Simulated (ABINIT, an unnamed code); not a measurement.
# TaAgO3 (Pm-3m): G0W0 with ABINIT, start to end, part 2 of 3

Aim: the G0W0 gap of TaAgO3 (Pm-3m) on PBEsol, step by step.

ABINIT 10.8.3.22 (patched build); PBEsol and many-body steps on it, plane waves. Known limits of the many-body steps: not at the basis limit; d shell near the gap, gap tends to lie low; no spin-orbit coupling; coarse k mesh.

So far. Step 2 (Ground state): The gap is indirect, with the least direct gap 0.58 eV higher.

### 3. Bands along the symmetry lines

Level of this step: DFT, PBEsol, plane waves, norm-conserving pseudopotentials (ABINIT).

Levels along a band path, at the cheap level, show where the edges lie and whether the meshes to come will hold them.

File run.abi:

```
acell 3*1.0 Angstrom
rprim 
  3.999370000000 0.000000000000 0.000000000000
  0.000000000000 3.999370000000 0.000000000000
  0.000000000000 0.000000000000 3.999370000000
ntypat 3
znucl 73 47 8
natom 5
typat 1 2 3 3 3
xred 
  0.000000000000 0.000000000000 0.000000000000
  0.500000000000 0.500000000000 0.500000000000
  0.000000000000 0.000000000000 0.500000000000
  0.000000000000 0.500000000000 0.000000000000
  0.500000000000 0.000000000000 0.000000000000
pp_dirpath "pseudos"
pseudos "Ta.upf, Ag.upf, O.upf"
ecut 37
iscf -2
irdden 1
kptopt 0
nkpt 50
kpt 
  0.00000000 0.00000000 0.00000000
  0.00000000 0.06250000 0.00000000
  0.00000000 0.12500000 0.00000000
  0.00000000 0.18750000 0.00000000
  0.00000000 0.25000000 0.00000000
  0.00000000 0.31250000 0.00000000
  0.00000000 0.37500000 0.00000000
  0.00000000 0.43750000 0.00000000
  0.00000000 0.50000000 0.00000000
  0.06250000 0.50000000 0.00000000
  0.12500000 0.50000000 0.00000000
  0.18750000 0.50000000 0.00000000
  0.25000000 0.50000000 0.00000000
  0.31250000 0.50000000 0.00000000
  0.37500000 0.50000000 0.00000000
  0.43750000 0.50000000 0.00000000
  0.50000000 0.50000000 0.00000000
  0.43750000 0.43750000 0.00000000
  0.37500000 0.37500000 0.00000000
  0.31250000 0.31250000 0.00000000
  0.25000000 0.25000000 0.00000000
  0.18750000 0.18750000 0.00000000
  0.12500000 0.12500000 0.00000000
  0.06250000 0.06250000 0.00000000
  0.00000000 0.00000000 0.00000000
  0.06250000 0.06250000 0.06250000
  0.12500000 0.12500000 0.12500000
  0.18750000 0.18750000 0.18750000
  0.25000000 0.25000000 0.25000000
  0.31250000 0.31250000 0.31250000
  0.37500000 0.37500000 0.37500000
  0.43750000 0.43750000 0.43750000
  0.50000000 0.50000000 0.50000000
  0.43750000 0.50000000 0.43750000
  0.37500000 0.50000000 0.37500000
  0.31250000 0.50000000 0.31250000
  0.25000000 0.50000000 0.25000000
  0.18750000 0.50000000 0.18750000
  0.12500000 0.50000000 0.12500000
  0.06250000 0.50000000 0.06250000
  0.00000000 0.50000000 0.00000000
  0.50000000 0.50000000 0.50000000
  0.50000000 0.50000000 0.43750000
  0.50000000 0.50000000 0.37500000
  0.50000000 0.50000000 0.31250000
  0.50000000 0.50000000 0.25000000
  0.50000000 0.50000000 0.18750000
  0.50000000 0.50000000 0.12500000
  0.50000000 0.50000000 0.06250000
  0.50000000 0.50000000 0.00000000
istwfk *1
nband 32
nbdbuf 2
tolwfr 1e-08
nstep 40
prtwf 0
prtvol 0
indata_prefix "in"
outdata_prefix "out"
tmpdata_prefix "tmp"
```

On the command line:

```
$ abinit run.abi > log
```

Numbers of over 12 decimals in the logs are rounded to 6 here.

What it wrote:

```text
.Version 10.8.3.22 of ABINIT. v10.8.2 released Aug 2026.

 Symmetries : space group Pm -3 m (#221); Bravais cP (primitive cubic)
[... echo of the input left out ...]
== DATASET  1 ==================================================================
-   mpi_nproc: 1, omp_nthreads: -1 (-1 if OMP is not activated)

--- !DatasetInfo
iteration_state: {dtset: 1, }
dimensions: {natom: 5, nkpt: 50, mband: 32, nsppol: 1, nspinor: 1, nspden: 1, mpw: 4697, }
cutoff_energies: {ecut:  37.0, pawecutdg:  -1.0, }
electrons: {nelect:   5.00000000E+01, charge:   0.00000000E+00, occopt:   1.00000000E+00, tsmear:   1.00000000E-02, }

 Real(R)+Recip(G) space primitive vectors, cartesian coordinates (Bohr,Bohr^-1):
 R(1)=  7.5577140  0.0000000  0.0000000  G(1)=  0.1323151  0.0000000  0.0000000
 R(2)=  0.0000000  7.5577140  0.0000000  G(2)=  0.0000000  0.1323151  0.0000000
 R(3)=  0.0000000  0.0000000  7.5577140  G(3)=  0.0000000  0.0000000  0.1323151
 Unit cell volume ucvol=  4.3168937E+02 bohr^3
 Angles (23,13,12)=  9.00000000E+01  9.00000000E+01  9.00000000E+01 degrees

 getcut: wavevector=  0.0000  0.0000  0.0000  ngfft=  45  45  45
         ecut(hartree)=     37.000   => boxcut(ratio)=   2.12616

--- Pseudopotential description ------------------------------------------------
- Ta Generated using ONCVPSP code by D. R. Hamann
- 73.00000  13.00000  180301                  znucl, zion, pspdat
12 -116133 3 -1 1432                          pspcod,pspxc,lmax,lloc,mmax
     nproj     2     2     2     2
  pspatm : epsatm=   21.70780620
         --- l  ekb(1:nproj) -->
             0   11.480337    1.447149
             1    5.630373    0.817168
             2    1.844704    0.232364
[...]
pspatm: atomic psp has been read  and splines computed

- Ag Generated using ONCVPSP code by D. R. Hamann
- 47.00000  19.00000  180301                  znucl, zion, pspdat
12 -116133 2 -1 1538                          pspcod,pspxc,lmax,lloc,mmax
     nproj     2     2     2     0
  pspatm : epsatm=   27.64581140
         --- l  ekb(1:nproj) -->
[...]
pspatm: atomic psp has been read  and splines computed

- O Generated using ONCVPSP code by D. R. Hamann
-  8.00000   6.00000  180301                  znucl, zion, pspdat
12 -116133 2 -1 936                           pspcod,pspxc,lmax,lloc,mmax
     nproj     2     2     1     0
  pspatm : epsatm=    6.22910120
         --- l  ekb(1:nproj) -->
[...]
2   -1.335834
 pspatm: atomic psp has been read  and splines computed

--------------------------------------------------------------------------------

================================================================================
 prteigrs : about to open file out_EIG
 Non-SCF case, kpt    1 (  0.00000  0.00000  0.00000), residuals and eigenvalues=
  6.54E-09  3.33E-09  1.74E-09  5.32E-09  6.28E-09  3.05E-09  3.55E-09  5.34E-09
[...]
Non-SCF case, kpt   49 (  0.50000  0.50000  0.06250), residuals and eigenvalues=
[...]
5.2350E-01  5.2350E-01
 Non-SCF case, kpt   50 (  0.50000  0.50000  0.00000), residuals and eigenvalues=
[...]
1.4814E-01  1.6626E-01  1.7311E-01  1.7632E-01  2.0218E-01  2.0218E-01
  2.2261E-01  3.9502E-01  3.9502E-01  4.1111E-01  4.4684E-01  4.9360E-01
  5.2155E-01  5.2155E-01

--- !ResultsGS
iteration_state: {dtset: 1, }
comment   : Summary of ground state results
lattice_vectors:
- [  7.5577140,   0.0000000,   0.0000000, ]
- [  0.0000000,   7.5577140,   0.0000000, ]
- [  0.0000000,   0.0000000,   7.5577140, ]
lattice_lengths: [   7.55771,    7.55771,    7.55771, ]
lattice_angles: [ 90.000,  90.000,  90.000, ] # degrees, (23, 13, 12)
lattice_volume:   4.3168937E+02
convergence: {deltae:  0.000E+00, res2:  0.000E+00, residm:  9.993E-09, diffor:  0.000E+00, }
etotal    :  -2.69555367E+02
entropy   :   0.00000000E+00
fermie    :   2.22611329E-01
cartesian_stress_tensor: null
pressure_GPa: null
xred      :
- [  0.0000E+00,   0.0000E+00,   0.0000E+00, Ta]
- [  5.0000E-01,   5.0000E-01,   5.0000E-01, Ag]
- [  0.0000E+00,   0.0000E+00,   5.0000E-01,  O]
- [  0.0000E+00,   5.0000E-01,   0.0000E+00,  O]
- [  5.0000E-01,   0.0000E+00,   0.0000E+00,  O]
cartesian_forces: null
force_length_stats: {min: null, max: null, mean: null, }

 Integrated electronic density in atomic spheres:
 ------------------------------------------------
 Atom  Sphere_radius  Integrated_density
[...]
================================================================================

 ----iterations are completed or convergence reached----

 Mean square residual over all n,k,spin=   51.145E-10; max=  99.932E-10
 reduced coordinates (array xred) for    5 atoms
[...]
0.000000000000      0.500000000000      0.000000000000
       0.500000000000      0.000000000000      0.000000000000

 cartesian coordinates (angstrom) at end:
    1      0.000000     0.000000     0.000000
    2      1.999685     1.999685     1.999685
    3      0.000000     0.000000     1.999685
    4      0.000000     1.999685     0.000000
    5      1.999685     0.000000     0.000000
 length scales=  1.889726125908  1.889726125908  1.889726125908 bohr
              =  1.000000000000  1.000000000000  1.000000000000 angstroms
 prteigrs : about to open file out_EIG
 Eigenvalues (hartree) for nkpt=  50  k points:
 kpt#   1, nband= 32, wtk=  1.00000, kpt=  0.0000  0.0000  0.0000 (reduced coord)
[...]
kpt#   2, nband= 32, wtk=  1.00000, kpt=  0.0000  0.0625  0.0000 (reduced coord)
[...]
kpt#   3, nband= 32, wtk=  1.00000, kpt=  0.0000  0.1250  0.0000 (reduced coord)
[...]
kpt#  49, nband= 32, wtk=  1.00000, kpt=  0.5000  0.5000  0.0625 (reduced coord)
[...]
kpt#  50, nband= 32, wtk=  1.00000, kpt=  0.5000  0.5000  0.0000 (reduced coord)
[...]
0.13867    0.13867    0.14814    0.16626    0.17311    0.17632    0.20218    0.20218
   0.22261    0.39502    0.39502    0.41111    0.44684    0.49360    0.52155    0.52155

== END DATASET(S) ==============================================================
================================================================================

 -outvars: echo values of variables after computation  --------
            nband          32
             nkpt          50
          spgroup         221
 [... the other variables as echoed above ...]

 Calculation completed.
```

Numbers from this step:

```yaml
gap: 1.588 eV
k_of_the_valence_top: 0.5, 0.5, 0
k_of_the_conduction_bottom: 0, 0, 0
least_direct_gap: 2.171 eV
```

The gap is 1.588 eV, as in the run before at this level.

The electronic bands at the labelled points (eV, zero at the top of the highest filled band):

| point | band 22 | band 23 | band 24 | band 25 | band 26 | band 27 | band 28 | band 29 |
| --- | --- | --- | --- | --- | --- | --- | --- | --- |
| Γ | -1.37 | -1.12 | -1.12 | -1.12 | 1.59 | 2.16 | 2.16 | 2.16 |
| X | -1.36 | -0.24 | -0.17 | -0.17 | 2.00 | 4.63 | 4.63 | 4.83 |
| M | -1.26 | -0.56 | -0.56 | 0.00 | 4.69 | 4.69 | 5.13 | 6.10 |
| Γ | -1.37 | -1.12 | -1.12 | -1.12 | 1.59 | 2.16 | 2.16 | 2.16 |
| R | -1.26 | -0.33 | -0.33 | -0.33 | 3.32 | 6.04 | 6.04 | 6.04 |
| X | -1.36 | -0.24 | -0.17 | -0.17 | 2.00 | 4.63 | 4.63 | 4.83 |
| jump to R | -1.26 | -0.33 | -0.33 | -0.33 | 3.32 | 6.04 | 6.04 | 6.04 |
| M | -1.26 | -0.56 | -0.56 | 0.00 | 4.69 | 4.69 | 5.13 | 6.10 |

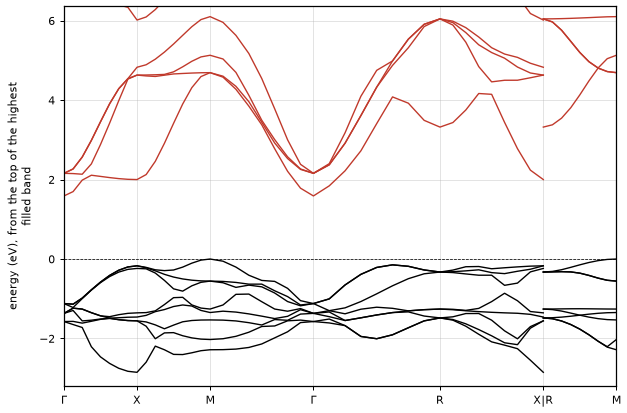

Electronic bands along the path; lines of filled and empty bands in two colours.

### 4. Empty states on the mesh, 2×2×2 mesh, 60 bands

The sums over transitions need many empty states on a uniform mesh; this step solves for them.

File run.abi:

```
acell 3*1.0 Angstrom
rprim 
  3.999370000000 0.000000000000 0.000000000000
  0.000000000000 3.999370000000 0.000000000000
  0.000000000000 0.000000000000 3.999370000000
ntypat 3
znucl 73 47 8
natom 5
typat 1 2 3 3 3
xred 
  0.000000000000 0.000000000000 0.000000000000
  0.500000000000 0.500000000000 0.500000000000
  0.000000000000 0.000000000000 0.500000000000
  0.000000000000 0.500000000000 0.000000000000
  0.500000000000 0.000000000000 0.000000000000
pp_dirpath "pseudos"
pseudos "Ta.upf, Ag.upf, O.upf"
ecut 37
ngkpt 2 2 2
nshiftk 1
shiftk 0 0 0
kptopt 1
chksymbreak 0
iscf -2
irdden 1
istwfk *1
nband 60
nbdbuf 4
tolwfr 1e-09
nstep 60
prtvol 0
indata_prefix "in"
outdata_prefix "out"
tmpdata_prefix "tmp"
```

On the command line:

```
$ abinit run.abi > log
```

What it wrote:

```text
.Version 10.8.3.22 of ABINIT. v10.8.2 released Aug 2026.

 Symmetries : space group Pm -3 m (#221); Bravais cP (primitive cubic)
[... echo of the input left out ...]
== DATASET  1 ==================================================================
-   mpi_nproc: 1, omp_nthreads: -1 (-1 if OMP is not activated)

--- !DatasetInfo
iteration_state: {dtset: 1, }
dimensions: {natom: 5, nkpt: 4, mband: 60, nsppol: 1, nspinor: 1, nspden: 1, mpw: 4697, }
cutoff_energies: {ecut:  37.0, pawecutdg:  -1.0, }
electrons: {nelect:   5.00000000E+01, charge:   0.00000000E+00, occopt:   1.00000000E+00, tsmear:   1.00000000E-02, }

 Real(R)+Recip(G) space primitive vectors, cartesian coordinates (Bohr,Bohr^-1):
 R(1)=  7.5577140  0.0000000  0.0000000  G(1)=  0.1323151  0.0000000  0.0000000
 R(2)=  0.0000000  7.5577140  0.0000000  G(2)=  0.0000000  0.1323151  0.0000000
 R(3)=  0.0000000  0.0000000  7.5577140  G(3)=  0.0000000  0.0000000  0.1323151
 Unit cell volume ucvol=  4.3168937E+02 bohr^3
 Angles (23,13,12)=  9.00000000E+01  9.00000000E+01  9.00000000E+01 degrees

 getcut: wavevector=  0.0000  0.0000  0.0000  ngfft=  45  45  45
         ecut(hartree)=     37.000   => boxcut(ratio)=   2.12616

--- Pseudopotential description ------------------------------------------------
- Ta Generated using ONCVPSP code by D. R. Hamann
- 73.00000  13.00000  180301                  znucl, zion, pspdat
12 -116133 3 -1 1432                          pspcod,pspxc,lmax,lloc,mmax
     nproj     2     2     2     2
  pspatm : epsatm=   21.70780620
         --- l  ekb(1:nproj) -->
             0   11.480337    1.447149
             1    5.630373    0.817168
             2    1.844704    0.232364
[...]
pspatm: atomic psp has been read  and splines computed

- Ag Generated using ONCVPSP code by D. R. Hamann
- 47.00000  19.00000  180301                  znucl, zion, pspdat
12 -116133 2 -1 1538                          pspcod,pspxc,lmax,lloc,mmax
     nproj     2     2     2     0
  pspatm : epsatm=   27.64581140
         --- l  ekb(1:nproj) -->
[...]
pspatm: atomic psp has been read  and splines computed

- O Generated using ONCVPSP code by D. R. Hamann
-  8.00000   6.00000  180301                  znucl, zion, pspdat
12 -116133 2 -1 936                           pspcod,pspxc,lmax,lloc,mmax
     nproj     2     2     1     0
  pspatm : epsatm=    6.22910120
         --- l  ekb(1:nproj) -->
[...]
2   -1.335834
 pspatm: atomic psp has been read  and splines computed

--------------------------------------------------------------------------------

================================================================================
 prteigrs : about to open file out_EIG
 Non-SCF case, kpt    1 (  0.00000  0.00000  0.00000), residuals and eigenvalues=
  7.38E-10  7.44E-10  1.76E-10  4.68E-10  6.42E-10  1.51E-10  2.06E-10  4.30E-10
  4.82E-10  2.03E-10  5.57E-10  2.70E-10  2.87E-10  9.11E-10  1.59E-10  4.04E-10
  2.19E-10  2.47E-10  3.96E-10  2.60E-10  4.46E-10  7.30E-10  1.25E-10  2.16E-10
[...]
4.56E-08  9.03E-07  2.25E-06  1.19E-03
 -3.0455E+00 -2.2732E+00 -1.7063E+00 -1.7063E+00 -1.7063E+00 -1.0413E+00
 -1.0413E+00 -1.0413E+00 -4.3258E-01 -4.0214E-01 -4.0214E-01  1.0850E-01
  1.0850E-01  1.0850E-01  1.6158E-01  1.6158E-01  1.6477E-01  1.6477E-01
[...]
1.2083E+00  1.2083E+00  1.2083E+00  1.3581E+00  1.3581E+00  1.3581E+00
  1.4061E+00  1.4061E+00  1.4744E+00  1.4744E+00  1.4745E+00  1.5215E+00
 prteigrs : prtvol=0 or 1, do not print more k-points.

--- !ResultsGS
iteration_state: {dtset: 1, }
comment   : Summary of ground state results
lattice_vectors:
- [  7.5577140,   0.0000000,   0.0000000, ]
- [  0.0000000,   7.5577140,   0.0000000, ]
- [  0.0000000,   0.0000000,   7.5577140, ]
lattice_lengths: [   7.55771,    7.55771,    7.55771, ]
lattice_angles: [ 90.000,  90.000,  90.000, ] # degrees, (23, 13, 12)
lattice_volume:   4.3168937E+02
convergence: {deltae:  0.000E+00, res2:  0.000E+00, residm:  9.992E-10, diffor:  0.000E+00, }
etotal    :  -2.69555367E+02
entropy   :   0.00000000E+00
fermie    :   2.22611329E-01
cartesian_stress_tensor: null
pressure_GPa: null
xred      :
- [  0.0000E+00,   0.0000E+00,   0.0000E+00, Ta]
- [  5.0000E-01,   5.0000E-01,   5.0000E-01, Ag]
- [  0.0000E+00,   0.0000E+00,   5.0000E-01,  O]
- [  0.0000E+00,   5.0000E-01,   0.0000E+00,  O]
- [  5.0000E-01,   0.0000E+00,   0.0000E+00,  O]
cartesian_forces: null
force_length_stats: {min: null, max: null, mean: null, }

 Integrated electronic density in atomic spheres:
 ------------------------------------------------
 Atom  Sphere_radius  Integrated_density
[...]
================================================================================

 ----iterations are completed or convergence reached----

 Mean square residual over all n,k,spin=   45.765E-11; max=  99.924E-11
 reduced coordinates (array xred) for    5 atoms
[...]
0.000000000000      0.500000000000      0.000000000000
       0.500000000000      0.000000000000      0.000000000000

 cartesian coordinates (angstrom) at end:
    1      0.000000     0.000000     0.000000
    2      1.999685     1.999685     1.999685
    3      0.000000     0.000000     1.999685
    4      0.000000     1.999685     0.000000
    5      1.999685     0.000000     0.000000
 length scales=  1.889726125908  1.889726125908  1.889726125908 bohr
              =  1.000000000000  1.000000000000  1.000000000000 angstroms
 prteigrs : about to open file out_EIG
 Eigenvalues (hartree) for nkpt=   4  k points:
 kpt#   1, nband= 60, wtk=  0.12500, kpt=  0.0000  0.0000  0.0000 (reduced coord)
[...]
0.96620    0.99070    0.99070    0.99070    1.03324    1.03324    1.03324    1.09181
   1.20828    1.20828    1.20828    1.35813    1.35813    1.35813    1.40613    1.40613
   1.47445    1.47445    1.47445    1.52150
 prteigrs : prtvol=0 or 1, do not print more k-points.

== END DATASET(S) ==============================================================
================================================================================

 -outvars: echo values of variables after computation  --------
            nband          60
             nkpt           4
          spgroup         221
 [... the other variables as echoed above ...]

 Calculation completed.
```

This step gave:

| Quantity | Value |
| --- | --- |
| gap | 1.588 eV |
| k of the valence top | 0.5, 0.5, 0 |
| k of the conduction bottom | 0, 0, 0 |
| least direct gap | 2.171 eV |
| k points computed | 4 |
| lowest point of the top converged band, above the valence top | 30.73 eV |

On this mesh the gap is 1.588 eV.

### 5. Screening, 2×2×2 mesh, 56 bands, screening to 98 eV

The RPA dielectric matrix is built and inverted for each q.

This step: RPA screening on PBEsol, plane waves, norm-conserving pseudopotentials.

Edit run.abi of step 4 so:

```diff
@@ -23,10 +23,11 @@
 chksymbreak 0
-iscf -2
-irdden 1
 istwfk *1
-nband 60
-nbdbuf 4
-tolwfr 1e-09
-nstep 60
-prtvol 0
+occopt 1
+irdwfk 1
+optdriver 3
+nband 56
+ecuteps 3.6
+inclvkb 2
+awtr 1
+symchi 1
 indata_prefix "in"
```

On the command line:

```
$ abinit run.abi > log
```

What it wrote:

```text
.Version 10.8.3.22 of ABINIT. v10.8.2 released Aug 2026.

 Symmetries : space group Pm -3 m (#221); Bravais cP (primitive cubic)
[... echo of the input left out ...]
== DATASET  1 ==================================================================
-   mpi_nproc: 1, omp_nthreads: -1 (-1 if OMP is not activated)

--- !DatasetInfo
iteration_state: {dtset: 1, }
dimensions: {natom: 5, nkpt: 4, mband: 56, nsppol: 1, nspinor: 1, nspden: 1, mpw: 4697, }
cutoff_energies: {ecut:  37.0, pawecutdg:  -1.0, }
electrons: {nelect:   5.00000000E+01, charge:   0.00000000E+00, occopt:   1.00000000E+00, tsmear:   1.00000000E-02, }

 SCREENING: Calculation of the susceptibility and dielectric matrices

 Based on a program developped by R.W. Godby, V. Olevano, G. Onida, and L. Reining.
 Incorporated in ABINIT by V. Olevano, G.-M. Rignanese, and M. Torrent.
.Using double precision arithmetic ; gwpc =  8

[... cell and pseudopotentials left out ...]
--------------------------------------------------------------------------------

 ==== K-mesh for the wavefunctions ====
 Number of points in the irreducible wedge :     4
[... list of points left out ...]
 Together with 48 symmetry operations and time-reversal symmetry
 yields     8 points in the full Brillouin Zone.

 ==== Q-mesh for the screening function ====
 Number of points in the irreducible wedge :     4
[... list of points left out ...]
 Together with 48 symmetry operations and time-reversal symmetry
 yields     8 points in the full Brillouin Zone.

 setmesh: FFT mesh size selected  =    27x   27x   27
          total number of points  =        19683

 vcoul_init : cutoff-mode = AUXILIARY_FUNCTION
 q-points for optical limit:   1
     1)      0.000010    0.000020    0.000030

- screening: taking advantage of time-reversal symmetry
- Maximum band index for partially occupied states nbvw = 25
- Remaining bands to be divided among processors   nbcw = 31
- Number of bands treated by each node ~31

 Number of electrons calculated from density =   50.0000; Expected =   50.0000
 average of density, n =  0.115824
 r_s =    1.2726
 omega_plasma =   32.8288 [eV]

 calculating chi0 at frequencies [eV] :
  1    0.000000E+00    0.000000E+00
  2    0.000000E+00    3.282879E+01

--------------------------------------------------------------------------------
  q-point number  1        q = ( 0.000000, 0.000000, 0.000000) [r.l.u.]
--------------------------------------------------------------------------------
[... chi0 elements left out ...]
 For q-point:  0.000010 0.000020 0.000030
  dielectric constant =  11.7078
  dielectric constant without local fields =  12.1325

  Average fulfillment of the sum rule on Im[epsilon] for q-point    1 :     28.42  [%]
[... wings left out ...]
  q-point number  2        q = ( 0.500000, 0.000000, 0.000000) [r.l.u.]
--------------------------------------------------------------------------------
[... chi0 elements left out ...]
  Average fulfillment of the sum rule on Im[epsilon] for q-point    2 :     39.18  [%]

 [... 2 further q-points ...]
```

Numbers from this step:

| Item | Value |
| --- | --- |
| ε∞ with local fields, on this mesh, along the program's q direction | 11.71 |
| the same without local fields | 12.13 |
| plasma frequency | 32.83 eV |
| plane waves in the screening matrix | 147 |

Local fields lower ε∞ by 4 %. On a Γ-centred mesh this coarse the value itself is usually too large, while a short band sum pulls it down.

(Continued in part 3 of 3.)

[Paths, hosts, dates, memory and timing lines, banners, echoed tables and standing remarks are left out of the program output.]

[Logs are printed without paths, hosts, clocks, repeated set-up lines and the standing remarks that a program may print on its own settings, such as how far it seeks lower states.]

[Runs of the session that timed out or met a known fault of the program may be left out.]

[Hosts, paths, dates, database ids (printed as entryN), source tags and the programs' standing remarks are cut or masked in the printed files.]

[G0W0 gaps are taken among the corrected bands and points alone; a level outside them can change the order at an edge.]

[Where the unnamed code stands beside ABINIT at settings called matched, ABINIT's density can come from a denser mesh and the files from another edition; pairs whose starting gaps differed by over 0.03 eV were left out, so agreement reads better than it is.]
